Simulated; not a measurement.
## ZnO (zincite): band edges against volume

Wanted: the band edges of ZnO (zincite) over a range of volumes.

Method: DFT PBE, scalar-relativistic, plane waves, PAW.

## Step 1: The starting structure

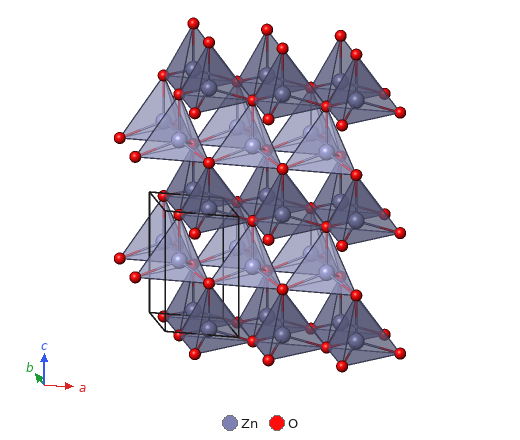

Start, viewed slightly off an axis; zinc blue, oxygen red. 3×2×2 cells are drawn. Some periodic images of atoms are drawn too.

## Step 2: Run at the given cell

The cell keeps its given size, so that the results do not carry the functional's error in volume. The ions relax in it.

Contents of input.yaml:

```yaml
crystal:
  lattice:
    - [3.249308, 0.0, 0.0]
    - [-1.624654, 2.813983, 0.0]
    - [0.0, 0.0, 5.205709]
  atoms:
    - { symbol: Zn, position: [0.333333, 0.666667, 0.5] }
    - { symbol: Zn, position: [0.666667, 0.333333, 0.0] }
    - { symbol: O, position: [0.666667, 0.333333, 0.37901] }
    - { symbol: O, position: [0.333333, 0.666667, 0.87901] }
kpoints:
  mp_grid: { grid: [9, 9, 6] }
hamiltonian:
  xc: pbe
scf:
  occupations: { method: gaussian, width: 0.02 }
output:
  forces: true
  stress: true
  eigenvalues: true
  populations: true
relax:
  adjacent_minimum: "off"
  f_tol: 0.001
  max_steps: 60
```

Run with:

```sh
> dft run input.yaml --threads 4 --pin off --max-ram 8192MiB --backend cpu --events-out ev --progress --plain --runs-dir out
```

Numbers of over 12 decimals in the logs are rounded to 6 here.

Log:

```text
Warning: the atoms were moved onto the symmetric positions of the space group found under crystal.symmetry.tolerance 1.0e-5 (fractional; no operation is sought that the atoms, as they stand in a round, miss by more than twice it, and no atom is moved by as much as it), and the run uses the moved positions. Before a round's move an operation carried an atom to 3.25e-6 Å from where it should land, the largest such dist [...]
Warning: output.stress: scf.convergence.dr2_threshold = 1e-9 eV (the default of a walk held to its f_tol) is looser than the 4e-10 eV advised for a printed stress (1e-10 eV for each atom of the cell: 4). What an SCF threshold leaves in a stress goes as its square root, and in the free energy as the threshold itself, and one threshold admits the most on a small cell: [figures from the program's tests cut] Every solve  [...]
Engine: dft, aarch64-unknown-linux-gnu
Pseudopotentials: kind: paw
Pseudopotential: Zn, paw, valence charge 12, recommended cutoff 420 eV (normal), Zn.paw
Pseudopotential: O, paw, valence charge 6, recommended cutoff 420 eV (normal), O.paw
Functional definition: PBE
  parameter kappa = 0.804
  parameter beta = 0.066725
  exchange = pbe_x(kappa = kappa, mu = beta*pi^2/3)
  correlation = pbe_c(beta = beta)
Crystal: 4 atoms, lattice volume = 47.598 Å³
Basis set: ecut = 420 eV, 941 PW (Γ), exchange–correlation on 48×48×72 points (8 copies of the dense FFT grid, shifted against one another)
Bands: 22, of which v1, the nominal top of the filled ones, is band 18 counted from 1 (17 counted from 0)
Symmetry: 12 space group operations
Space group: P63mc (ITA 186), of the structure as read, at distance tolerance 3.6e-5 Å
k-points: 48 of 486 (time reversal used)
Non-local potential: Zn, projectors of the file, l = 0: 2, l = 1: 2, l = 2: 3, l = 3: 1
Non-local potential: O, projectors of the file, l = 0: 2, l = 1: 2, l = 2: 1
PAW form: soft (Blöchl's): semilocal exchange-correlation on the pseudo side does not see the compensation charge
PAW one-centre angular grid: Zn, 590 points (default); XC on 64 Gauss nodes
PAW one-centre angular grid: O, 110 points (default); XC on 64 Gauss nodes
Initial density: superposition of atomic densities (neutral atoms: chi_scale 0, normalization atom), corrected by the library's trained network
Initial wavefunctions: pseudopotential atomic-orbital guess
Functional: x = pbe(κ = 0.804, μ = 0.219515), c = pbe(β = 0.066725)
SCF iter   1: F=—  HF=-7773.665158 eV  |F-HF|=—  |Δ(HF+E_count)|=         —  Δρ=6.58e-4  dr2=6.12e-5  ethr=1.77e-3  ⟨swp⟩=6.0  Hψ=4788  notcnv=0
preconditioner: auto → Resta (q_TF=auto, 2.604 Å⁻¹)  ε∞=7.5  [insulator: Δε(μ)=0.806 eV  Ē_g=12.691 eV  σ=0.020 eV  W_gap=1.00  n_scr=22 (ndim 8)  ℏωp=32.3 eV  f_vac=0.035  D(μ)=0.00/eV (n_scr^D=0)  ε∞_Penn≈7.5]
SCF iter   2: F=—  HF=-7773.666350 eV  |F-HF|=—  |Δ(HF+E_count)|=   1.19e-3  Δρ=4.10e-4  dr2=2.71e-5  ethr=1.70e-7  ⟨swp⟩=2.9  Hψ=2774  notcnv=0
SCF iter   3: F=—  HF=-7773.666429 eV  |F-HF|=—  |Δ(HF+E_count)|=   7.92e-5  Δρ=2.34e-4  dr2=1.15e-5  ethr=7.52e-8  ⟨swp⟩=2.0  Hψ=1822  notcnv=0
SCF iter   4: F=—  HF=-7773.666467 eV  |F-HF|=—  |Δ(HF+E_count)|=   3.84e-5  Δρ=9.28e-5  dr2=2.00e-6  ethr=3.19e-8  ⟨swp⟩=2.0  Hψ=1800  notcnv=0
SCF iter   5: F=—  HF=-7773.666473 eV  |F-HF|=—  |Δ(HF+E_count)|=   5.67e-6  Δρ=2.41e-5  dr2=1.73e-7  ethr=5.57e-9  ⟨swp⟩=2.0  Hψ=1839  notcnv=0
SCF iter   6: F=-7773.666474 eV  HF=-7773.666474 eV  |F-HF|=5.06e-8  |Δ(HF+E_count)|=   4.00e-7  Δρ=1.30e-5  dr2=5.94e-8  ethr=2.78e-10  ⟨swp⟩=5.3  Hψ=4756  notcnv=0
SCF 1 converged in 6 iterations: F = -7773.666474 eV  dr2 = 5.94e-8
  greatest PAW one-centre occupation: 0.987 electrons in one spin orbital (limit 2), on the Zn atom at site 1 (counted from 0), in its partial waves of l = 2
relax step   1: F+E_penalty+E_count = -7773.66647356 eV  Δ(F+E_penalty+E_count) = +0.000e0 eV  max|allowed force component| = 6.982e-2 eV/Å  Δτ_max = 0.0000 Å  (6 SCF iters, dr2 threshold 1.00e-7 eV, accepted)
Initial density: handed on by an earlier stage of this run
Initial wavefunctions: those handed on with the density
iter 1 solved again at ethr=2.80e-8 eV; its pass at ethr=3.10e-3 eV (dr2=1.01e-5 eV) is discarded
SCF iter   1: F=—  HF=-7773.666676 eV  |F-HF|=—  |Δ(HF+E_count)|=         —  Δρ=2.27e-4  dr2=1.05e-5  ethr=2.80e-8  ⟨swp⟩=2.0  Hψ=3578  notcnv=0
preconditioner: auto → Resta (q_TF=auto, 2.604 Å⁻¹)  ε∞=7.5  [insulator: Δε(μ)=0.804 eV  Ē_g=12.689 eV  σ=0.020 eV  W_gap=1.00  n_scr=22 (ndim 8)  ℏωp=32.3 eV  f_vac=0.035  D(μ)=0.00/eV (n_scr^D=0)  ε∞_Penn≈7.5]
SCF iter   2: F=—  HF=-7773.666723 eV  |F-HF|=—  |Δ(HF+E_count)|=   4.63e-5  Δρ=1.09e-4  dr2=2.57e-6  ethr=2.80e-8  ⟨swp⟩=2.6  Hψ=1911  notcnv=0
SCF iter   3: F=-7773.666722 eV  HF=-7773.666722 eV  |F-HF|=6.46e-9  |Δ(HF+E_count)|=   7.49e-7  Δρ=1.28e-5  dr2=5.56e-8  ethr=8.46e-10  ⟨swp⟩=3.2  Hψ=4784  notcnv=0
SCF 2 converged in 3 iterations: F = -7773.666722 eV  dr2 = 5.56e-8
  greatest PAW one-centre occupation: 0.987 electrons in one spin orbital (limit 2), on the Zn atom at site 0 (counted from 0), in its partial waves of l = 2
relax step   2: F+E_penalty+E_count = -7773.66672181 eV  Δ(F+E_penalty+E_count) = -2.483e-4 eV  max|allowed force component| = 5.632e-2 eV/Å  Δτ_max = 0.0010 Å  (3 SCF iters, dr2 threshold 3.05e-7 eV, accepted)
SCF iter   1: F=—  HF=-7773.667242 eV  |F-HF|=—  |Δ(HF+E_count)|=         —  Δρ=9.51e-4  dr2=1.83e-4  ethr=5.07e-6  ⟨swp⟩=3.1  Hψ=3049  notcnv=0
preconditioner: auto → Resta (q_TF=auto, 2.604 Å⁻¹)  ε∞=7.5  [insulator: Δε(μ)=0.804 eV  Ē_g=12.691 eV  σ=0.020 eV  W_gap=1.00  n_scr=22 (ndim 8)  ℏωp=32.3 eV  f_vac=0.034  D(μ)=0.00/eV (n_scr^D=0)  ε∞_Penn≈7.5]
SCF iter   2: F=—  HF=-7773.667214 eV  |F-HF|=—  |Δ(HF+E_count)|=   2.80e-5  Δρ=4.54e-4  dr2=4.40e-5  ethr=5.07e-7  ⟨swp⟩=2.1  Hψ=2130  notcnv=0
SCF iter   3: F=—  HF=-7773.667200 eV  |F-HF|=—  |Δ(HF+E_count)|=   1.32e-5  Δρ=4.84e-5  dr2=8.25e-7  ethr=1.22e-7  ⟨swp⟩=2.0  Hψ=1776  notcnv=0
SCF iter   4: F=—  HF=-7773.667201 eV  |F-HF|=—  |Δ(HF+E_count)|=   1.05e-6  Δρ=4.94e-5  dr2=6.75e-7  ethr=5.51e-10  ⟨swp⟩=6.0  Hψ=5248  notcnv=0
SCF iter   5: F=-7773.667201 eV  HF=-7773.667201 eV  |F-HF|=2.83e-9  |Δ(HF+E_count)|=   4.40e-7  Δρ=8.03e-6  dr2=3.19e-8  ethr=5.51e-10  ⟨swp⟩=3.0  Hψ=4744  notcnv=0
SCF 3 converged in 5 iterations: F = -7773.667201 eV  dr2 = 3.19e-8
relax step   3: F+E_penalty+E_count = -7773.66720094 eV  Δ(F+E_penalty+E_count) = -4.791e-4 eV  max|allowed force component| = 2.348e-3 eV/Å  Δτ_max = 0.0041 Å  (5 SCF iters, dr2 threshold 1.98e-7 eV, accepted)
[...]
relax step   4: F+E_penalty+E_count = -7773.66720095 eV  Δ(F+E_penalty+E_count) = -1.121e-8 eV  max|allowed force component| = 2.366e-3 eV/Å  Δτ_max = 0.0000 Å  (4 SCF iters, accepted)
SCF iter   1: F=—  HF=-7773.667163 eV  |F-HF|=—  |Δ(HF+E_count)|=         —  Δρ=4.65e-5  dr2=4.19e-7  ethr=1.14e-8  ⟨swp⟩=2.0  Hψ=2693  notcnv=0
SCF iter   2: F=—  HF=-7773.667202 eV  |F-HF|=—  |Δ(HF+E_count)|=   3.88e-5  Δρ=2.18e-5  dr2=1.03e-7  ethr=1.16e-9  ⟨swp⟩=2.0  Hψ=2269  notcnv=0
SCF iter   3: F=—  HF=-7773.667202 eV  |F-HF|=—  |Δ(HF+E_count)|=   2.68e-8  Δρ=5.30e-6  dr2=9.05e-9  ethr=2.87e-10  ⟨swp⟩=2.0  Hψ=1802  notcnv=0
SCF iter   4: F=—  HF=-7773.667202 eV  |F-HF|=—  |Δ(HF+E_count)|=  2.15e-10  Δρ=1.66e-6  dr2=1.03e-9  ethr=2.51e-11  ⟨swp⟩=2.0  Hψ=1888  notcnv=0
SCF iter   5: F=-7773.667202 eV  HF=-7773.667202 eV  |F-HF|=5.18e-11  |Δ(HF+E_count)|=  3.82e-10  Δρ=7.89e-7  dr2=2.67e-10  ethr=2.78e-12  ⟨swp⟩=4.0  Hψ=3762  notcnv=0
SCF 5 converged in 5 iterations: F = -7773.667202 eV  dr2 = 2.67e-10
relax step   5: F+E_penalty+E_count = -7773.66720182 eV  Δ(F+E_penalty+E_count) = -8.696e-7 eV  max|allowed force component| = 1.309e-4 eV/Å  Δτ_max = 0.0002 Å  (5 SCF iters, accepted)
SCF converged after 5 iterations
Free energy (F): -7773.667202 eV
Harris-Foulkes:  -7773.667202 eV  (|F-HF|=5.18e-11)
Internal energy: -7773.667202 eV  (E = F + TS)
E sigma→0 (E₀):  -7773.667202 eV
Fermi energy:    7.626940 eV
--- Per-component energies (eV) ---
  E_band       = 65.632885
  E_kinetic    = 611.968909
  E_local      = -4003.393950  (includes V_loc(G=0)·N_el)
  E_nonlocal   = 1335.432534
  E_hartree    = 1645.533974
  E_xc         = -420.047243
  E_vxc        = -289.984786  (∫ρ·V_xc dr)
  E_paw        = -3980.538488  (= ΣΔE_a)
  E_vpaw       = -879.462124  (= ΣTr[D̂ρ^β])
  E_aug_tail   = 0.004237  (compensation charges beyond the density's cutoff)
  E_ewald      = -2962.627175
  E_smearing   = -0.000000  (= −TS)
  E_closure    = 0.000000  (closes the sum)
  Σ components = -7773.667202   (vs F -7773.667202, Δ=0.00e0)
--- Forces (eV/Å), atoms counted from 1 ---
  atom   1  Zn    -0.00000000    -0.00000000     0.00013542
  atom   2  Zn     0.00000000     0.00000000     0.00013542
  atom   3  O      0.00000000    -0.00000000    -0.00012643
  atom   4  O     -0.00000000     0.00000000    -0.00012643
  max |Σ_I F_I| component: 1.80e-5 eV/Å
--- Stress (GPa, compression-positive) ---
        4.662895       0.000000       0.000000
        0.000000       4.662895      -0.000000
        0.000000       0.000000       5.376426
  P = ⅓ Tr σ = 4.9007 GPa (49.007 kbar)
--- Band table (eV; the first three rows and the last of 48) ---
  k-point 0: bands = [... 14 lower, 6.4321, 7.1373, 7.2250, 7.2250, 8.0285, 12.4425, 15.4796, 20.0965]
  k-point 1: bands = [... 14 lower, 6.4862, 6.5855, 7.1726, 7.1726, 8.6720, 12.2118, 15.6857, 20.0991]
  k-point 2: bands = [... 14 lower, 6.6338, 6.6338, 7.0305, 7.0305, 9.6768, 11.5850, 16.3014, 18.7691]
  k-point 47: bands = [... 14 lower, 4.5278, 4.5278, 6.0041, 6.0041, 15.2475, 15.2475, 15.2611, 15.2611]
--- Relaxed structure (5 steps of the walk, 5 accepted, 0 SCFs on fresh bases) ---
  F+E_penalty+E_count = -7773.66720182 eV   max|allowed force component| = 1.309e-4 eV/Å
  atoms:
    - { symbol: Zn, position: [0.333333, 0.666667, 0.498984] }
    - { symbol: Zn, position: [0.666667, 0.333333, -0.00101554] }
    - { symbol: O, position: [0.666667, 0.333333, 0.380026] }
    - { symbol: O, position: [0.333333, 0.666667, 0.880026] }
--- Löwdin populations: 4 sites ---
  site symbol       q [e]
     0     Zn     10.5734
     1     Zn     10.5734
     2      O      7.2543
     3      O      7.2543
  spilling = 0.009572 (of n_electrons = 36.000000)
```

It took 6.2 s on 4 threads of Arm Neoverse V1, shared host; peak memory 0.41 GiB.

Step by step:

| step | energy less that of the first step (eV) | largest force component (eV/Å) |
| --- | --- | --- |
| 1 | 0.0000 | 0.0698 |
| 2 | -0.0002 | 0.0563 |
| 3 | -0.0007 | 0.0023 |
| 4 | -0.0007 | 0.0024 |
| 5 | -0.0007 | 0.0001 |

Forces are held to the 12 operations that the run works with; a distortion that breaks them can't arise in this run.

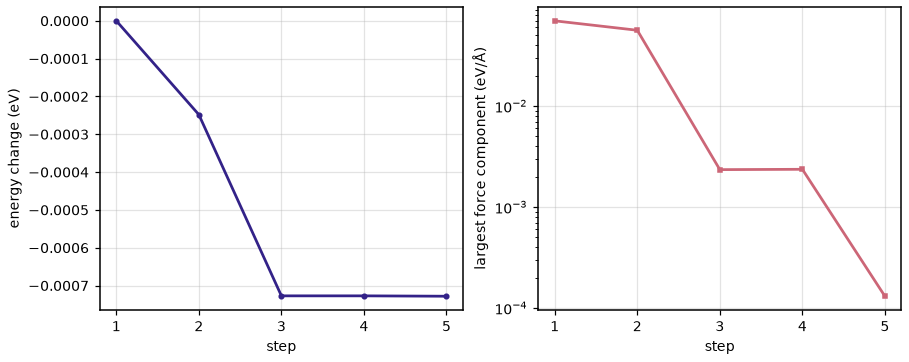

Energy and largest force along the relaxation.

This step gave:

| Quantity | Value |
| --- | --- |
| free energy | -7773.6672 eV |
| pressure | 4.901 GPa |
| energy per atom | -1943.4168 eV |
| volume per atom | 11.90 Å³ |
| VBM k | 0, 0, 0 |
| CBM k | 0, 0, 0 |
| gap on the ground-state mesh | 0.8035 eV |
| direct gap on the ground-state mesh | 0.8035 eV |

## Step 3: Another volume, V/V0 1.06

Only what the input leaves free is relaxed, among it some of the cell's degrees of freedom.

The next volume of the series.

The cell differs from the one that the last finished run ended in (a 3.249 → 3.313 Å, b 3.249 → 3.313 Å, c 5.206 → 5.308 Å).

Contents of input.yaml:

```yaml
crystal:
  lattice:
    - [3.3130359403, 0.0, 0.0]
    - [-1.6565179701, 2.8691732879, 0.0]
    - [0.0, 0.0, 5.3078076462]
  atoms:
    - { symbol: Zn, position: [0.3333333333, 0.6666666667, 0.4989844644] }
    - { symbol: Zn, position: [0.6666666667, 0.3333333333, -0.0010155356] }
    - { symbol: O, position: [0.6666666667, 0.3333333333, 0.3800255356] }
    - { symbol: O, position: [0.3333333333, 0.6666666667, 0.8800255356] }
kpoints:
  mp_grid: { grid: [9, 9, 6] }
hamiltonian:
  xc: pbe
scf:
  occupations: { method: gaussian, width: 0.02 }
output:
  forces: true
  stress: true
  eigenvalues: true
relax:
  adjacent_minimum: "off"
  f_tol: 0.001
  max_steps: 60
  cell: { stress_tol: 0.02, fix: [volume] }
```

Log:

```text
[...]
Crystal: 4 atoms, lattice volume = 50.454 Å³
Basis set: ecut = 420 eV, 989 PW (Γ), exchange–correlation on 48×48×72 points (8 copies of the dense FFT grid, shifted against one another)
Bands: 22, of which v1, the nominal top of the filled ones, is band 18 counted from 1 (17 counted from 0)
Symmetry: 12 space group operations
[...]
k-points: 48 of 486 (time reversal used)
[...]
cell:  # Å, volume = 50.4543 Å³
    - [3.304649, -2.8794380674466434e-11, 0]
    - [-1.652324, 2.861910, -1.3474322849349655e-19]
    - [0, -2.49267320826413e-19, 5.334784]
  atoms:
    - { symbol: Zn, position: [0.333333, 0.666667, 0.499960] }
    - { symbol: Zn, position: [0.666667, 0.333333, -3.985341138270042e-5] }
    - { symbol: O, position: [0.666667, 0.333333, 0.379050] }
    - { symbol: O, position: [0.333333, 0.666667, 0.879050] }
[key lines of the parts left out:]
SCF converged after 7 iterations
Free energy (F): -7773.682522 eV
Fermi energy:    6.734436 eV
P = ⅓ Tr σ = -2.8208 GPa (-28.208 kbar)
```

Run time: 10 s. Hardware: 4 threads; peak memory 0.41 GiB.

Relaxation path:

| step | energy less that of the first step (eV) | largest force component (eV/Å) | pressure (GPa) | volume (Å³) |
| --- | --- | --- | --- | --- |
| 1 | 0.0000 | 0.0056 | -2.83 | 50.45 |
| 2 | -0.0005 | 0.0083 | -2.83 | 50.45 |
| 3 | -0.0006 | 0.0073 | -2.82 | 50.45 |
| 4 | -0.0006 | 0.0010 | -2.82 | 50.45 |
| 5* | -0.0005 | 0.0009 | -2.82 | 50.45 |
| 6 | -0.0005 | 0.0000 | -2.82 | 50.45 |
| 7* | -0.0005 | 0.0000 | -2.82 | 50.45 |

Relaxation steps marked * repeat the geometry before them on a plane-wave basis chosen anew for their cell, so energy and pressure can jump there.

Forces are held to the 12 operations that the run works with; a distortion that breaks them can't arise in this run.

| conventional cell, symmetrised | before | after | change |
| --- | --- | --- | --- |
| a (Å) | 3.313 | 3.305 | -0.3 % |
| b (Å) | 3.313 | 3.305 | -0.3 % |
| c (Å) | 5.308 | 5.335 | +0.5 % |
| volume (Å³/atom) | 12.61 | 12.61 | +0.0 % |

Final coordinates:

```xyz
4
Lattice="3.3046 0.0000 0.0000 -1.6523 2.8619 0.0000 0.0000 0.0000 5.3348" Properties=species:S:1:pos:R:3 pbc="T T T"
Zn    0.0000    1.9079    2.6672
Zn    1.6523    0.9540   -0.0002
O     1.6523    0.9540    2.0221
O     0.0000    1.9079    4.6895
```

## Step 4: Band mesh and path, V/V0 1.06

Transport needs the bands over the whole zone. They are solved at fixed density on 18×18×8 points, with empty bands.

Contents of input.yaml:

```yaml
crystal:
  lattice:
    - [3.3046487679, 0.0, 0.0]
    - [-1.6523243839, 2.8619097836, 0.0]
    - [0.0, 0.0, 5.3347841833]
  atoms:
    - { symbol: Zn, position: [0.3333333333, 0.6666666667, 0.4999601466] }
    - { symbol: Zn, position: [0.6666666667, 0.3333333333, -3.98534e-05] }
    - { symbol: O, position: [0.6666666667, 0.3333333333, 0.3790498534] }
    - { symbol: O, position: [0.3333333333, 0.6666666667, 0.8790498534] }
kpoints:
  mp_grid: { grid: [9, 9, 6] }
  band_path:
    path:
      - [[0.0, 0.0, 0.0], [0.5, 0.0, 0.0], [0.33333333, 0.33333333, 0.0], [0.0, 0.0, 0.0], [0.0, 0.0, 0.5], [0.5, 0.0, 0.5], [0.33333333, 0.33333333, 0.5], [0.0, 0.0, 0.5]]
      - [[0.5, 0.0, 0.5], [0.5, 0.0, 0.0]]
      - [[0.33333333, 0.33333333, 0.5], [0.33333333, 0.33333333, 0.0]]
    npoints: 8
hamiltonian:
  xc: pbe
scf:
  occupations: { method: gaussian, width: 0.01 }
  n_extra_bands: 10
output:
  eigenvalues: true
  boltztrap: { nscf_kmesh: [18, 18, 8] }
checkpoint:
  read: start.run
  write: ck
  compress: false
  write_wavefunctions: false
  write_every: 100000
```

Log:

```text
Warning: checkpoint.read: basis.xc_grid differs: saved 2, current 1 (points along each axis for each point of the dense box; where the key is left out runs that use forces, runs that use the stress, dielectric runs by a finite field, finite-displacement phonons, runs of phonons.displacement_patterns under a GGA or a meta-GGA, phonons by method: dfpt, dielectric runs by the response, runs on support functions, runs on [...]
[...]
Crystal: 4 atoms, lattice volume = 50.454 Å³
Basis set: ecut = 420 eV, 989 PW (Γ)
Bands: 28, of which v1, the nominal top of the filled ones, is band 18 counted from 1 (17 counted from 0)
Symmetry: 12 space group operations
[...]
k-points: 48 of 486 (time reversal used)
[...]
SCF iter   2: F=-7773.682655 eV  HF=-7773.682655 eV  |F-HF|=3.45e-9  |Δ(HF+E_count)|=   7.83e-9  Δρ=4.22e-6  dr2=2.22e-9  ethr=2.27e-11  ⟨swp⟩=4.3  Hψ=4038  notcnv=0
SCF 1 converged in 2 iterations: F = -7773.682655 eV  dr2 = 2.22e-9
[...]
NSCF: frozen V_eff on 75 k-points
[...]
SCF converged after 2 iterations
Free energy (F): -7773.682655 eV
[...]
Internal energy: -7773.682655 eV  (E = F + TS)
E sigma→0 (E₀):  -7773.682655 eV
Fermi energy:    6.734285 eV
[...]
--- Band table (eV; the first three rows and the last of 48) ---
  k-point 0: bands = [... 14 lower, 5.6553, 6.3070, 6.3796, 6.3796, 7.0889, 11.4059, 14.3785, 19.0159, ... 6 higher]
  k-point 1: bands = [... 14 lower, 5.7046, 5.7391, 6.3320, 6.3320, 7.7375, 11.1769, 14.5875, 19.0229, ... 6 higher]
  k-point 2: bands = [... 14 lower, 5.8392, 5.8392, 6.2015, 6.2015, 8.7139, 10.5615, 15.2008, 17.5855, ... 6 higher]
  k-point 47: bands = [... 14 lower, 3.8709, 3.8709, 5.2390, 5.2390, 14.0505, 14.0505, 14.3036, 14.3036, ... 6 higher]
```

It took 7.1 s on 4 threads; peak memory 0.38 GiB.

This step gave:

```
free energy     : -7773.6827 eV
energy per atom : -1943.4207 eV
```

The electronic bands at the labelled points (eV, zero at the Fermi level of the run; v1 is the highest filled band, c1 the lowest empty one):

| point | v4 | v3 | v2 | v1 | c1 | c2 |
| --- | --- | --- | --- | --- | --- | --- |
| Γ | -1.08 | -0.43 | -0.35 | -0.35 | 0.35 | 4.67 |
| M | -3.01 | -2.42 | -1.55 | -1.12 | 5.18 | 6.45 |
| K | -3.79 | -2.14 | -2.14 | -1.95 | 7.00 | 7.00 |
| Γ | -1.08 | -0.43 | -0.35 | -0.35 | 0.35 | 4.67 |
| A | -0.71 | -0.71 | -0.71 | -0.71 | 2.96 | 2.96 |
| L | -1.73 | -1.73 | -1.63 | -1.63 | 5.26 | 5.26 |
| H | -2.86 | -2.86 | -1.50 | -1.50 | 7.32 | 7.32 |
| A | -0.71 | -0.71 | -0.71 | -0.71 | 2.96 | 2.96 |
| jump to L | -1.73 | -1.73 | -1.63 | -1.63 | 5.26 | 5.26 |
| M | -3.01 | -2.42 | -1.55 | -1.12 | 5.18 | 6.45 |
| jump to H | -2.86 | -2.86 | -1.50 | -1.50 | 7.32 | 7.32 |
| K | -3.79 | -2.14 | -2.14 | -1.95 | 7.00 | 7.00 |

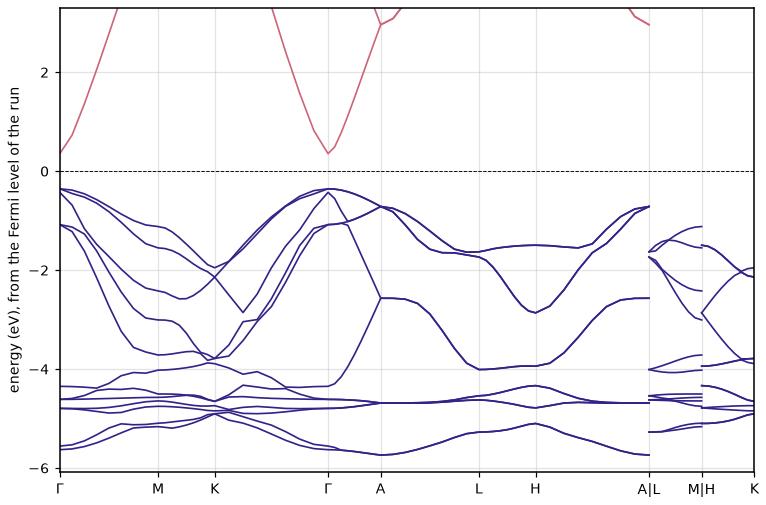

Electronic bands along the path; lines of filled and empty bands in two colours.

On this path the gap is direct, 0.71 eV, with the valence top at Γ and the conduction bottom at Γ.

(Continued in part 2 of 4.)

[Launcher and loader lines and one remark on files are left out of these logs.]

[Logs are printed without paths, hosts, clocks, repeated set-up lines and the standing remarks that a program may print on its own settings, such as how far it seeks lower states.]

[Hosts, paths, dates, database ids (printed as entryN), source tags and the programs' standing remarks are cut or masked in the printed files.]
